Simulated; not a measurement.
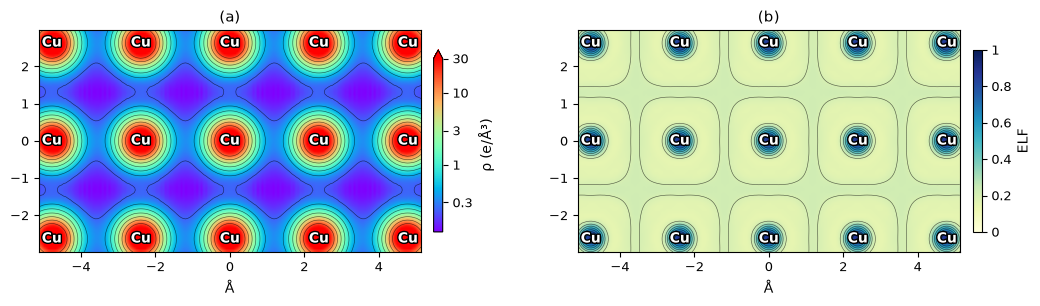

The picture shows: Cu. (a) valence charge density (pseudo); (b) ELF on the (010) plane of the conventional cell.

Space group Cmcm; a point of a scan over the structure, not its minimum; a structure from a database of computed crystals, not necessarily the ambient phase; computed pressure about −12 GPa in this cell; computed without spin polarisation; PAW files of the earlier set (soft_1).

The calculation used an electronic-structure code, DFT PBEsol, scalar-relativistic, plane waves, PAW.

Core electrons are frozen (PAW), and the valence fields are smoothed inside the atomic spheres.

```cif
data_structure
_symmetry_space_group_name_H-M 'P 1'
_symmetry_Int_Tables_number 1
_cell_length_a 2.3917
_cell_length_b 8.4464
_cell_length_c 2.6319
_cell_angle_alpha 90.000
_cell_angle_beta 90.000
_cell_angle_gamma 90.000
_cell_volume 53.17
loop_
_atom_site_label
_atom_site_type_symbol
_atom_site_fract_x
_atom_site_fract_y
_atom_site_fract_z
_atom_site_occupancy
Cu1 Cu 0.00000 0.86615 0.25000 1
Cu2 Cu 0.50000 0.36615 0.25000 1
Cu3 Cu 0.00000 0.13385 0.75000 1
Cu4 Cu 0.50000 0.63385 0.75000 1
```

Question: Read the bonding off the picture.

Answer: Atoms in the plane: Cu. Cu–Cu (2.39 Å): ρ is about 0.33 e/Å³ halfway; the ELF is about 0.20 at the midpoint; no shared electron pair shows on this line. Cu–Cu (2.63 Å): the density is about 0.24 e/Å³ at the midpoint; the ELF is about 0.20 at the midpoint (no shared electron pair shows on this line). Between the atoms the lowest density in this plane is 0.12 e/Å³. The features right at Cu lie inside the PAW spheres, where the map follows smoothed inner orbitals and isn't to be read closely.

Question: Metal or insulator at this level of theory?

Answer: It is metallic or semimetallic at this level of theory: no gap opens.

Timing: the PBEsol single point behind this (2 atoms in its input) took 80 s of wall time on 2 threads of Arm Neoverse N1, with a peak memory of 1.1 GiB. The command was `dft run input.yaml --threads 2 --pin off --max-ram 4096MiB --backend cpu --events-out ev --progress --plain --runs-dir out`. The host was shared, and the program was a development build.
